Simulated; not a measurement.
# 1T-PtSe₂ monolayer compressed by 4 %: X-ray emission and the states behind it

1T-PtSe₂ monolayer compressed by 4 %; a = 3.575 Å in the plane. Calculated with the PBEsol functional (a plane-wave cutoff of 420 eV and 12 × 12 × 1 k-points). Each emission line was made from the density of states around the emitting atom, broadened by 0.3 eV (Gaussian, full width), by the core hole's lifetime and by 0.03 eV more for each eV of depth, for the lifetime of the hole that is left in the band, without transition matrix elements; energies count from the valence-band top, not from the core level.

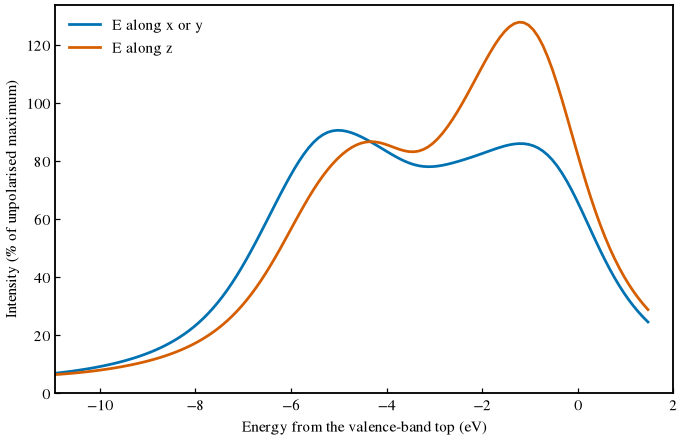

Peaks of over 60 % of a curve's maximum lie at −5.0 and −1.2 eV with E along x or y; −4.3 and −1.2 eV with E along z. The Se K-beta valence line shows p states of Se, and light polarised along an axis picks the p orbitals that point along it. The difference between the curves is the anisotropy of these orbitals in the crystal.

The run has no spin–orbit coupling, which matters for Pt.

Cost of the run (SCF, states at listed k-points and DOS, PBEsol, PtSe2, 3 atoms, k-mesh 12×12×1, cutoff 420 eV): 4.3 s of wall time on 4 threads of Arm Neoverse V2, shared host.
